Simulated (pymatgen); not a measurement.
# MnAu₄ seen with X-rays and with neutrons

MnAu₄ in the trigonal space group R3̄m; a = 2.999 Å and c = 34.170 Å (computed by DFT). Both patterns were computed from this one structure by kinematic theory, for Mo Kα radiation (0.7107 Å) and neutrons of 2.41 Å (nuclear scattering alone). The axis Q = 4π sin θ/λ doesn’t depend on the wavelength, so lines of the same planes stand at the same place.

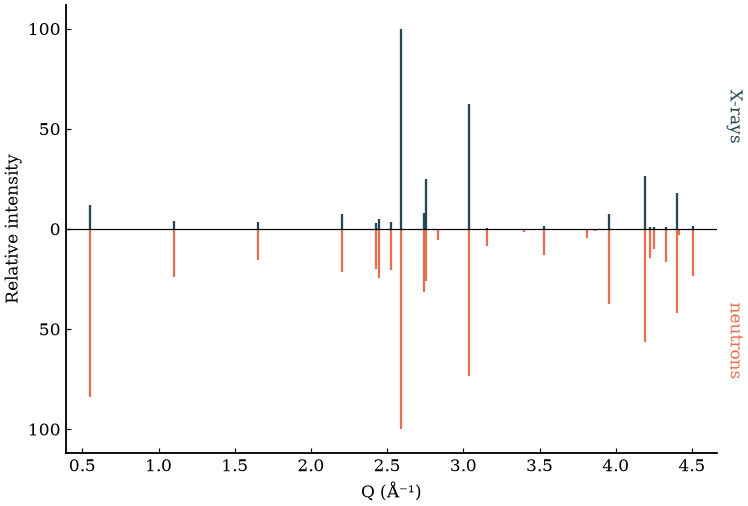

(015), at d = 2.428 Å, is the strongest line with both in the range shown. (003) goes from 12 % with X-rays to 84 % with neutrons. X-rays scatter from electrons, so Au with 79 of them outweighs Mn with 25, and the atoms' scattering falls off towards high Q. Neutrons scatter from nuclei, without such a fall-off, and with scattering lengths that have nothing to do with the number of electrons: 7.6 fm for Au and −3.7 fm for Mn. The negative sign of Mn means a phase opposite to that of the other nuclei. Both patterns are scaled to their strongest line in the range shown; lines under about 0.5 % are missing. Whether MnAu₄ takes this structure at room conditions isn't tested here.

Run times and hardware (pymatgen, MnAu4), all on 1 thread of Arm Neoverse V2, shared host:

| run | wall time |
| --- | --- |
| X-ray powder pattern | 1.3 s |
| neutron powder pattern | 1.3 s |
